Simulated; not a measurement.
# The vacancy V_C (site 2) in SiC (P6_3mc) at charge −1

How does the lattice of SiC (P6_3mc) respond to V_C (site 2) at charge −1, and which states lie at the filling edge? The model is a cell of 108 host atoms with 1 C taken out.

Calculated with an electronic-structure code; plane-wave PAW DFT, r2SCAN; relaxation and single points of a defect supercell at fixed charge in a uniform background.

**1. Set-up**

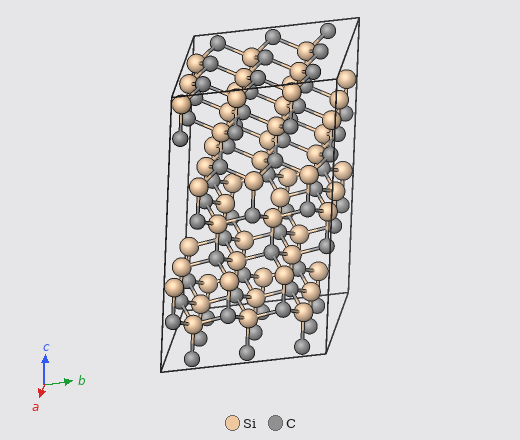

The cell as given, slightly off an axis (silicon light orange, carbon grey). Some periodic images of atoms are drawn too.

The cell holds 107 atoms: 54 Si and 53 C. Cell: a = 9.236 Å, b = 9.236 Å, c = 15.108 Å, α = 90.0°, β = 90.0°, γ = 120.0°. It derives from SiC (space group P6_3mc). Nearest the centre at fractional (0.667, 0.667, 0.374): Si62 at 1.88 Å, Si98 at 1.88 Å, Si50 at 1.88 Å, Si101 at 1.89 Å, C70 at 3.08 Å, C105 at 3.08 Å, C58 at 3.08 Å, C8 at 3.08 Å. The cell carries charge −1.

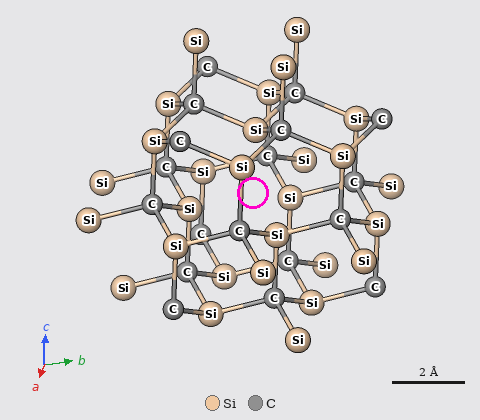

The atoms within 5 Å of the centre. A ring marks the centre wherever it is empty.

Screening for the image-charge correction: ε∞ = (7.09, 7.09, 7.35), ε0 = (10.43, 10.43, 10.95), computed on the host (DFPT, PBEsol, on the r2SCAN cell), and a cell off the functional's own equilibrium shifts the ionic part.

The cell's shortest repeat is 9.2 Å.

The total moment is held at 1 μB.

**2. Relaxation, r2SCAN**

Random displacements of about 0.05 Å break the site symmetry at the start, so that the relaxation can reach a distorted minimum if there is one. Forces are taken at one point at (¼, ¼, ¼). The cell holds 1 electron more than the neutral one, with a uniform background that keeps it neutral on the whole. The electron count is odd, so at least one spin is unpaired; this run locks the moment at 1 μB.

Input file qm1_M1.relax/input.yaml:

```yaml
crystal:
  lattice:
    - [3.07866498, 0.0, 0.0]
    - [-1.53933249, 2.66620208, 0.0]
    - [0.0, 0.0, 15.1078644]
  atoms:
    - { symbol: Si, position: [0.33333333, 0.66666667, 0.8329854] }
    - { symbol: Si, position: [0.66666667, 0.33333333, 0.3329854] }
    - { symbol: Si, position: [0.66666667, 0.33333333, 0.66650102] }
    - { symbol: Si, position: [0.33333333, 0.66666667, 0.16650102] }
    - { symbol: Si, position: [0.0, 0.0, 0.49972248] }
    - { symbol: Si, position: [0.0, 0.0, 0.99972248] }
    - { symbol: C, position: [0.0, 0.0, 0.87436694] }
    - { symbol: C, position: [0.0, 0.0, 0.37436694] }
    - { symbol: C, position: [0.33333333, 0.66666667, 0.70799668] }
    - { symbol: C, position: [0.66666667, 0.33333333, 0.20799668] }
    - { symbol: C, position: [0.66666667, 0.33333333, 0.54152848] }
    - { symbol: C, position: [0.33333333, 0.66666667, 0.04152848] }
  supercell: [3, 3, 1]
  defects: [{ vacancy: 103 }]
total_charge: -1
basis:
  ecutwfc: 500
  xc_grid: 2
hamiltonian:
  xc: r2scan
  pseudopotentials: { kind: paw, paw: { folder: soft_1 } }
kpoints:
  mp_grid: { grid: [1, 1, 1], shift: [0.25, 0.25, 0.25] }
magnetization:
  spin_polarized: true
  initial_magnetization: 1
  spin_locking: { lock_magnetization: hard }
scf:
  occupations: { method: fixed }
  max_iter: 80
output:
  forces: true
  charged_corrections:
    epsilon: [7.09, 7.09, 7.35]
    static_epsilon: [10.43, 10.43, 10.95]
relax:
  f_tol: 0.02
  max_steps: 80
  random_displacement: { amplitude: 0.05, seed: 7413 }
checkpoint:
  write: "../qm1_M1.relax.run"
  compress: false
  write_wavefunctions: true
  write_every: 100000
```

The run is started by

```bash
$ dft run input.yaml --threads 8 --pin off --max-ram 15073MiB --backend cpu --events-out ev --progress --plain --runs-dir out
```

Numbers of over 12 decimals in the logs are rounded to 6 here.

Output:

```text
[... repeated set-up lines and file paths are left out, and long positions are rounded to six places ...]
Warning: This run holds its total moment fixed (magnetization.spin_locking.lock_magnetization: hard) and mixes its density by anderson or broyden (scf.mixing.algorithm, typed or taken by auto). [...]
Engine: dft, aarch64-unknown-linux-gnu
Pseudopotentials: kind: paw
Pseudopotential: Si, paw, valence charge 4, recommended cutoff 500 eV (meta_gga), soft_1/Si.paw
Pseudopotential: C, paw, valence charge 4, recommended cutoff 500 eV (meta_gga), soft_1/C.paw
Functional definition: r2SCAN
  parameter k0 = 0.174
  parameter k1 = 0.065
  parameter a1 = 4.9479
  exchange = r2scan_x(k0 = k0, k1 = k1, a1 = a1)
  correlation = r2scan_c
Crystal: 107 atoms, lattice volume = 1116.095 Å³
Basis set: ecut = 500 eV, 28399 PW (Γ), exchange–correlation on 144×144×240 points (8 copies of the dense FFT grid, shifted against one another)
Bands: 322, of which v1, the nominal top of the filled ones, is band 215 counted from 1 (214 counted from 0)
Symmetry: 1 space group operations
k-points: 1
Non-local potential: Si, projectors of the file, l = 0: 2, l = 1: 2, l = 2: 1
Non-local potential: C, projectors of the file, l = 0: 2, l = 1: 2, l = 2: 1
PAW form: soft (Blöchl's): semilocal exchange-correlation on the pseudo side does not see the compensation charge
PAW frozen core: Si, regenerated for the run's functional (the file was generated under x = pbe(κ = 0.804, μ = 0.219515), c = pbe(β = 0.066725))
PAW frozen core: C, regenerated for the run's functional (the file was generated under x = pbe(κ = 0.804, μ = 0.219515), c = pbe(β = 0.066725))
PAW one-centre angular grid: Si, 302 points (default); XC on 160 Gauss nodes
PAW one-centre angular grid: C, 302 points (default); XC on 219 of its mesh's 2255 points in the sphere
Initial density: superposition of atomic densities (chi_scale 0.1, normalization cell)
Starting moments: Σ|m| = 1 μB on 107 of 107 sites
Initial wavefunctions: pseudopotential atomic-orbital guess
Functional: x = r2scan, c = r2scan; τ floored in thin density (d = 2e-4 eV/Å³)
SCF iter   1: F=—  HF=-47934.088061 eV  |F-HF|=—  |Δ(HF+E_count)|=         —  Δρ=7.10e-2 (↑7.05e-2 ↓7.10e-2)  dr2=2.79e2  dr2_τ=7.32e0  dr2_m=3.35e-2  M=1.000 μB ∫|m|=1.003 μB  β_m=1.20  ethr=3.10e-3  ⟨swp⟩=5.0  Hψ=2210  notcnv=0  defer=206
preconditioner: auto → Resta (q_TF=auto, 2.326 Å⁻¹)  ε∞=3.8  [insulator: Δε(μ)=0.093 eV  Ē_g=13.660 eV  n_scr=244 (ndim 8)  ℏωp=23.0 eV  f_vac=0.000  ε∞_Penn≈3.8]
spin=Collinear: Resta preconditioning applied to the charge; magnetization (m = ρ↑ − ρ↓) channel mixes plain (no charge-response kernel on spin).
SCF iter   2: F=—  HF=-47879.597482 eV  |F-HF|=—  |Δ(HF+E_count)|=    5.45e1  Δρ=4.10e-2 (↑4.10e-2 ↓4.10e-2)  dr2=9.01e1  dr2_τ=3.77e-1  dr2_m=5.28e-3  M=1.000 μB ∫|m|=1.195 μB  β_m=1.20  ethr=3.10e-3  ⟨swp⟩=3.0  Hψ=1105  notcnv=0  defer=210  κ⁻¹=1.0e0(r=1)
SCF iter   3: F=—  HF=-47862.895659 eV  |F-HF|=—  |Δ(HF+E_count)|=    1.67e1  Δρ=1.56e-2 (↑1.56e-2 ↓1.56e-2)  dr2=7.59e0  dr2_τ=3.37e-2  dr2_m=2.28e-3  M=1.000 μB ∫|m|=1.495 μB  β_m=1.20  ethr=3.10e-3  ⟨swp⟩=3.0  Hψ=1104  notcnv=0  defer=208  κ⁻¹=6.1e-2(r=2)
SCF iter   4: F=—  HF=-47863.659623 eV  |F-HF|=—  |Δ(HF+E_count)|=   7.64e-1  Δρ=1.04e-2 (↑1.03e-2 ↓1.04e-2)  dr2=2.78e0  dr2_τ=1.45e-2  dr2_m=7.87e-3  M=1.000 μB ∫|m|=1.772 μB  β_m=1.20  ethr=1.77e-3  ⟨swp⟩=3.0  Hψ=952  notcnv=0  defer=211  κ⁻¹=3.8e-3(r=3)
SCF iter   5: F=—  HF=-47864.171198 eV  |F-HF|=—  |Δ(HF+E_count)|=   5.12e-1  Δρ=2.11e-3 (↑2.11e-3 ↓1.77e-3)  dr2=1.94e-1  dr2_τ=9.92e-4  dr2_m=5.17e-3  M=1.000 μB ∫|m|=2.419 μB  β_m=1.20  ethr=6.48e-4  ⟨swp⟩=3.5  Hψ=784  notcnv=0  defer=210  κ⁻¹=4.4e-4(r=4)
SCF iter   6: F=—  HF=-47864.211193 eV  |F-HF|=—  |Δ(HF+E_count)|=   4.00e-2  Δρ=9.89e-4 (↑9.89e-4 ↓8.59e-4)  dr2=3.51e-2  dr2_τ=2.21e-4  dr2_m=1.27e-3  M=1.000 μB ∫|m|=2.260 μB  β_m=1.20  ethr=4.52e-5  ⟨swp⟩=3.0  Hψ=869  notcnv=0  defer=211  κ⁻¹=3.5e-4(r=5)
SCF iter   7: F=—  HF=-47864.225260 eV  |F-HF|=—  |Δ(HF+E_count)|=   1.41e-2  Δρ=6.48e-4 (↑6.48e-4 ↓6.34e-4)  dr2=1.62e-2  dr2_τ=7.51e-5  dr2_m=5.10e-4  M=1.000 μB ∫|m|=2.208 μB  β_m=1.20  ethr=8.19e-6  ⟨swp⟩=3.5  Hψ=881  notcnv=0  defer=211  κ⁻¹=3.4e-5(r=6)
SCF iter   8: F=—  HF=-47864.233075 eV  |F-HF|=—  |Δ(HF+E_count)|=   7.81e-3  Δρ=3.43e-4 (↑3.43e-4 ↓2.93e-4)  dr2=3.54e-3  dr2_τ=1.79e-5  dr2_m=1.42e-4  M=1.000 μB ∫|m|=2.175 μB  β_m=1.20  ethr=3.78e-6  ⟨swp⟩=4.0  Hψ=883  notcnv=0  defer=211  κ⁻¹=7.2e-6(r=7)
SCF iter   9: F=—  HF=-47864.234582 eV  |F-HF|=—  |Δ(HF+E_count)|=   1.51e-3  Δρ=2.41e-4 (↑2.41e-4 ↓2.02e-4)  dr2=2.07e-3  dr2_τ=6.05e-6  dr2_m=6.55e-5  M=1.000 μB ∫|m|=2.174 μB  β_m=1.20  ethr=8.25e-7  ⟨swp⟩=3.0  Hψ=976  notcnv=0  defer=211  κ⁻¹=2.3e-6(r=8)
SCF iter  10: F=—  HF=-47864.235954 eV  |F-HF|=—  |Δ(HF+E_count)|=   1.37e-3  Δρ=9.77e-5 (↑7.72e-5 ↓9.77e-5)  dr2=3.53e-4  dr2_τ=8.01e-7  dr2_m=1.86e-5  M=1.000 μB ∫|m|=2.177 μB  β_m=1.20  ethr=4.82e-7  ⟨swp⟩=3.0  Hψ=1187  notcnv=0  defer=211  κ⁻¹=7.6e-7(r=8)
SCF iter  11: F=—  HF=-47864.236193 eV  |F-HF|=—  |Δ(HF+E_count)|=   2.39e-4  Δρ=6.46e-5 (↑5.29e-5 ↓6.46e-5)  dr2=1.47e-4  dr2_τ=2.92e-7  dr2_m=8.41e-6  M=1.000 μB ∫|m|=2.174 μB  β_m=1.20  ethr=8.22e-8  ⟨swp⟩=3.0  Hψ=876  notcnv=0  defer=211  κ⁻¹=8.3e-6(r=8)
SCF iter  12: F=—  HF=-47864.236347 eV  |F-HF|=—  |Δ(HF+E_count)|=   1.54e-4  Δρ=3.39e-5 (↑3.15e-5 ↓3.39e-5)  dr2=3.97e-5  dr2_τ=9.80e-8  dr2_m=4.18e-6  M=1.000 μB ∫|m|=2.170 μB  β_m=1.20  ethr=3.44e-8  ⟨swp⟩=3.0  Hψ=1130  notcnv=0  defer=211  κ⁻¹=3.6e-6(r=8)
SCF iter  13: F=—  HF=-47864.236422 eV  |F-HF|=—  |Δ(HF+E_count)|=   7.51e-5  Δρ=2.46e-5 (↑2.10e-5 ↓2.46e-5)  dr2=2.00e-5  dr2_τ=4.95e-8  dr2_m=2.22e-6  M=1.000 μB ∫|m|=2.170 μB  β_m=1.20  ethr=9.25e-9  ⟨swp⟩=4.0  Hψ=1182  notcnv=0  defer=211  κ⁻¹=2.6e-5(r=8)
SCF iter  14: F=—  HF=-47864.236466 eV  |F-HF|=—  |Δ(HF+E_count)|=   4.40e-5  Δρ=1.73e-5 (↑1.47e-5 ↓1.73e-5)  dr2=9.06e-6  dr2_τ=2.29e-8  dr2_m=1.07e-6  M=1.000 μB ∫|m|=2.170 μB  β_m=1.20  ethr=2.33e-9  ⟨swp⟩=2.0  Hψ=2251  notcnv=0  κ⁻¹=7.8e-5(r=8)
SCF iter  15: F=—  HF=-47864.236499 eV  |F-HF|=—  |Δ(HF+E_count)|=   3.34e-5  Δρ=9.04e-6 (↑8.10e-6 ↓9.04e-6)  dr2=2.88e-6  dr2_τ=7.58e-9  dr2_m=2.47e-7  M=1.000 μB ∫|m|=2.170 μB  β_m=1.20  ethr=2.11e-9  ⟨swp⟩=6.0  Hψ=2221  notcnv=0  κ⁻¹=5.5e-5(r=8)
SCF iter  16: F=-47864.236508 eV  HF=-47864.236508 eV  |F-HF|=3.36e-8  |Δ(HF+E_count)|=   8.35e-6  Δρ=4.21e-6 (↑4.08e-6 ↓4.21e-6)  dr2=6.43e-7  dr2_τ=1.95e-9  dr2_m=3.97e-8  M=1.000 μB ∫|m|=2.170 μB  ethr=6.72e-10  ⟨swp⟩=5.5  Hψ=1951  notcnv=0
[...]
SCF iter   3: F=—  HF=-47868.069576 eV  |F-HF|=—  |Δ(HF+E_count)|=   2.18e-5  Δρ=2.75e-5 (↑2.75e-5 ↓2.75e-5)  dr2=3.32e-5  dr2_τ=5.55e-8  dr2_m=1.29e-8  M=1.000 μB ∫|m|=1.228 μB  β_m=1.20  ethr=3.94e-8  ⟨swp⟩=2.0  Hψ=763  notcnv=0  defer=202  κ⁻¹=2.2e-1(r=2)
SCF iter   4: F=—  HF=-47868.069111 eV  |F-HF|=—  |Δ(HF+E_count)|=   4.65e-4  Δρ=1.05e-5 (↑1.01e-5 ↓1.05e-5)  dr2=5.34e-6  dr2_τ=1.08e-8  dr2_m=1.99e-8  M=1.000 μB ∫|m|=1.228 μB  β_m=1.20  ethr=7.74e-9  ⟨swp⟩=2.0  Hψ=758  notcnv=0  defer=202  κ⁻¹=8.7e-3(r=3)
SCF iter   5: F=—  HF=-47868.069111 eV  |F-HF|=—  |Δ(HF+E_count)|=   6.12e-7  Δρ=3.71e-6 (↑3.65e-6 ↓3.71e-6)  dr2=5.23e-7  dr2_τ=2.05e-9  dr2_m=4.47e-9  M=1.000 μB ∫|m|=1.228 μB  β_m=1.20  ethr=1.24e-9  ⟨swp⟩=2.0  Hψ=815  notcnv=0  defer=202  κ⁻¹=6.3e-4(r=4)
SCF iter   6: F=—  HF=-47868.069112 eV  |F-HF|=—  |Δ(HF+E_count)|=   1.01e-7  Δρ=1.94e-6 (↑1.91e-6 ↓1.94e-6)  dr2=1.26e-7  dr2_τ=4.73e-10  dr2_m=1.66e-9  M=1.000 μB ∫|m|=1.228 μB  β_m=1.20  ethr=1.22e-10  ⟨swp⟩=2.0  Hψ=764  notcnv=0  defer=202  κ⁻¹=3.5e-4(r=5)
SCF iter   7: F=—  HF=-47868.069112 eV  |F-HF|=—  |Δ(HF+E_count)|=   4.25e-8  Δρ=7.56e-7 (↑7.56e-7 ↓7.45e-7)  dr2=2.04e-8  dr2_τ=7.97e-11  dr2_m=4.53e-10  M=1.000 μB ∫|m|=1.228 μB  β_m=1.20  ethr=2.33e-11  ⟨swp⟩=4.0  Hψ=1814  notcnv=0  κ⁻¹=6.3e-5(r=6)
SCF iter   8: F=-47868.069112 eV  HF=-47868.069112 eV  |F-HF|=1.33e-9  |Δ(HF+E_count)|=   1.01e-8  Δρ=3.34e-7 (↑3.34e-7 ↓3.31e-7)  dr2=4.00e-9  dr2_τ=1.85e-11  dr2_m=6.31e-11  M=1.000 μB ∫|m|=1.228 μB  ethr=4.75e-12  ⟨swp⟩=4.0  Hψ=1418  notcnv=0
SCF 20 converged in 8 iterations: F = -47868.069112 eV  dr2 = 4.00e-9
relax step  20: F+E_penalty+E_count = -47868.06911160 eV  Δ(F+E_penalty+E_count) = -1.506e-4 eV  max|allowed force component| = 1.122e-2 eV/Å  Δτ_max = 0.0037 Å  (8 SCF iters, accepted)
NSCF: frozen V_eff on 1 k-points
the band table was solved once a step of the walk had ended and its energy, with any forces and stress, was formed, with the checks that follow a solve (3422 applications of the Hamiltonian). They found nothing against the state; [...]
iter 1 solved again at ethr=1.00e-12 eV; its pass at ethr=3.10e-3 eV (dr2=3.98e-9 eV) is discarded
SCF iter   1: F=—  HF=-47868.069112 eV  |F-HF|=—  |Δ(HF+E_count)|=         —  Δρ=3.34e-7 (↑3.34e-7 ↓3.31e-7)  dr2=3.98e-9  dr2_τ=1.86e-11  dr2_m=6.28e-11  M=1.000 μB ∫|m|=1.228 μB  β_m=1.20  ethr=1.00e-12  ⟨swp⟩=2.5  Hψ=2212  notcnv=0
SCF iter   2: F=-47868.069112 eV  HF=-47868.069112 eV  |F-HF|=9.17e-10  |Δ(HF+E_count)|=   1.03e-9  Δρ=2.45e-7 (↑2.41e-7 ↓2.45e-7)  dr2=2.14e-9  dr2_τ=7.95e-12  dr2_m=2.94e-12  M=1.000 μB ∫|m|=1.228 μB  ethr=1.00e-12  ⟨swp⟩=2.5  Hψ=1023  notcnv=0
SCF 21 converged in 2 iterations: F = -47868.069112 eV  dr2 = 2.14e-9
NSCF: frozen V_eff on 1 k-points
the band table was solved once a step of the walk had ended and its energy, with any forces and stress, was formed, with the checks that follow a solve (2074 applications of the Hamiltonian). They found nothing against the state; [...]
SCF converged after 2 iterations
Stability not checked: this state was not tested for a lower state beside it, because the mixer in use, unlike msr1, does not test its closes by its own steps (another_mixer; see scf.mixing.algorithm and scf.lower_state_search)
Magnetization: 1.0000 μB (215.0000 up, 214.0000 down)
Absolute magnetization: 1.2328 μB (∫|ρ↑−ρ↓|, with the PAW one-centre terms)
Spin contamination: 0.0120 ħ² per cell (⟨S²⟩ above its minimum at these occupations)
Per-site moments (μB) at R_I (Å): [(5.618041933302461e-5, 0.776756), (0.00487651, 0.764508), (-6.205815121366279e-5, 0.774574), [... 104 left out ...]
Free energy (F): -47868.069112 eV
Harris-Foulkes:  -47868.069112 eV  (|F-HF|=9.17e-10)
Internal energy: -47868.069112 eV  (E = F + TS)
E sigma→0 (E₀):  -47868.069112 eV
Fermi energy:    10.962776 (↑ 10.962776, ↓ 10.674717) eV
--- Per-component energies (eV) ---
  E_band       = 1343.068321
  E_kinetic    = 7124.593976
  E_local      = -5152.325179  (includes V_loc(G=0)·N_el)
  E_nonlocal   = 2359.539613
  E_hartree    = 1760.299942
  E_xc         = -5436.690667
  E_vxc        = -6306.353751  (∫ρ·V_xc dr)
  E_paw        = -33372.320359  (= ΣΔE_a)
  E_vpaw       = -496.362833  (= ΣTr[D̂ρ^β])
  E_aug_tail   = 0.000804  (compensation charges beyond the density's cutoff)
  E_vtau       = 293.375893  (kinetic-family band-sum trace: ∫τ·v_τ [+ j·A + Jᵃ·Aᵃ] dr)
  E_ewald      = -15145.726838
  E_core_change = -5.440403  (= ΣΔE_core)
  E_smearing   = -0.000000  (= −TS)
  E_closure    = 0.000000  (closes the sum)
  E_deformation_potential = -17.971700  (in the stress; not in F)
  Σ components = -47868.069112   (vs F -47868.069112, Δ=0.00e0)
--- Forces (eV/Å), atoms counted from 1 ---
  atom   1  Si    -0.00034958     0.00091458    -0.00080560
  atom   2  Si    -0.00436245     0.00567859    -0.00538921
  [... 5 atoms left out ...]
  atom   8  C     -0.00152113     0.00004813    -0.00825545
  [... 41 atoms left out ...]
  atom  50  Si     0.00768169    -0.01126624    -0.00561947
  [... 7 atoms left out ...]
  atom  58  C     -0.00538231    -0.00060124    -0.00303179
  [... 3 atoms left out ...]
  atom  62  Si    -0.00161880     0.00724768     0.00086091
  [... 5 atoms left out ...]
  atom  68  C     -0.00557496     0.00150897    -0.00358209
  [... 1 atom left out ...]
  atom  70  C      0.00092299     0.00225109    -0.00246254
  [... 9 atoms left out ...]
  atom  80  C     -0.00197706     0.00168465    -0.00092645
  [... 17 atoms left out ...]
  atom  98  Si     0.00145636     0.00494178    -0.00177118
  [... 2 atoms left out ...]
  atom 101  Si     0.00564362     0.00003621     0.00152909
  [... 3 atoms left out ...]
  atom 105  C     -0.00468088     0.00603193    -0.00594021
  [... 2 atoms left out ...]
  max |Σ_I F_I| component: 6.01e-2 eV/Å
--- Charged-cell corrections in eV (Makov–Payne, q = -1.000 e, ε = [10.430, 10.430, 10.950]) ---
  F (periodic)     = -47868.069112  (uncorrected; the corrections below are reported, never added to it)
  E_corr1          = +0.166523  (monopole, q²α_M/2ε̄L, of the cell on which ε is isotropic)
  F Makov-Payne    = -47867.902589  (F + E_corr1; no measured alignment; for a localised charge, not one spread in a band: unchecked)
  no potential alignment in this run, which stands beside a crystal: run the host's input off dft write-host-input, and read the two finished runs by dft place-levels (neither reads a slab, a wire or a sheet, whose cell leaves a vacuum)
--- Band table (eV) ---
  k-point 0 ↑: bands = ["-6.5291", "-6.2028", "-6.0462", "-6.0311", [... 314 left out ...] "17.9719", "18.0005", "18.0233", "18.0717"]
  k-point 0 ↓: bands = ["-6.5243", "-6.1936", "-6.0429", "-6.0251", [... 314 left out ...] "17.9815", "18.0173", "18.0474", "18.0898"]
--- Relaxed structure (20 steps of the walk, 19 accepted, 0 SCFs on fresh bases) ---
  F+E_penalty+E_count = -47868.06911160 eV   max|allowed force component| = 1.122e-2 eV/Å
  atoms:
    - { symbol: Si, position: [0.111697, 0.221237, 0.832666] }
    - { symbol: Si, position: [0.220404, 0.110429, 0.333362] }
    [... 5 atoms left out ...]
    - { symbol: C, position: [0.002883, 0.006331, 0.376054] }
    [... 41 atoms left out ...]
    - { symbol: Si, position: [0.540137, 0.458407, 0.330753] }
    [... 7 atoms left out ...]
    - { symbol: C, position: [0.550620, 0.441560, 0.205464] }
    [... 3 atoms left out ...]
    - { symbol: Si, position: [0.556546, 0.751358, 0.329276] }
    [... 5 atoms left out ...]
    - { symbol: C, position: [0.331375, 0.664618, 0.374165] }
    [... 1 atom left out ...]
    - { symbol: C, position: [0.552152, 0.775110, 0.204870] }
    [... 9 atoms left out ...]
    - { symbol: C, position: [0.663424, -0.008353, 0.373382] }
    [... 17 atoms left out ...]
    - { symbol: Si, position: [0.877536, 0.783181, 0.340163] }
    [... 2 atoms left out ...]
    - { symbol: Si, position: [0.680450, 0.671961, 0.496120] }
    [... 3 atoms left out ...]
    - { symbol: C, position: [0.884593, 0.776198, 0.210411] }
    [... 2 atoms left out ...]
```

The job ended after 26 min (8 threads of Arm Neoverse N1, shared host; peak memory 5.3 GiB).

(Continued in part 2 of 2.)

[Logs are printed without paths, hosts, clocks, repeated set-up lines and the standing remarks that a program may print on its own settings, such as how far it seeks lower states.]

[Hosts, paths, dates, database ids (printed as entryN), source tags and the programs' standing remarks are cut or masked in the printed files.]

[A defect's name tells the site on which it was built; relaxed atoms can leave that site.]

[For some hosts the program warned that the k-mesh of the response run may be too coarse for force constants and the static dielectric constant; such warnings are not shown here.]
